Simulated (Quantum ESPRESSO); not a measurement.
# MnS: moments and energy under compression and expansion

Alabandite (MnS) in the cubic space group Fm3̄m; a = 5.224 Å. Three magnetic states were followed over a range of volumes, computed with PBE+U in Quantum ESPRESSO (a plane-wave cutoff of 544 eV and 8 × 8 × 8 k-points), with U = 4 eV on Mn d; the cell was scaled and nothing relaxed.

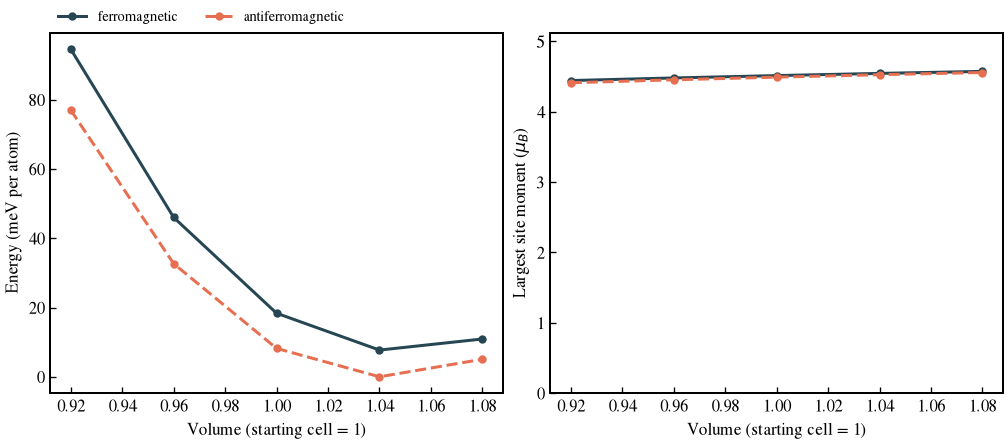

In the antiferromagnetic state 8 of 12 magnetic neighbours at 3.69 Å are antiparallel. Of the states tried, the antiferromagnetic one is lowest at every volume. In the antiferromagnetic state the largest moment grows from 4.41 to 4.56 μB as the cell expands from 0.92 to 1.08. A run without spin lies far above, by 2350 meV per atom in the starting cell, and isn't drawn. The measured Néel temperature is about 150 K (arXiv:1108.4537), though the pattern of that order isn't compared here.

Measured cost of this study's runs, whether or not they are used above (Quantum ESPRESSO's pw.x, SCF, MnS, cutoff 544.2 eV), all on 2 MPI ranks of Intel Xeon 6975P-C (Granite Rapids), shared host:

| level | atoms | k-mesh | runs | wall time |
| --- | --- | --- | --- | --- |
| PBE+U, spin-polarised | 2 | 8×8×8 | 5 | 8.3 to 9.3 s each |
| PBE+U, spin-polarised | 4 | 8×4×8 | 5 | 54 to 60 s each |
| PBE+U | 2 | 8×8×8 | 5 | 5.7 to 6.7 s each |

[This study's Quantum ESPRESSO runs used version 7.5.]
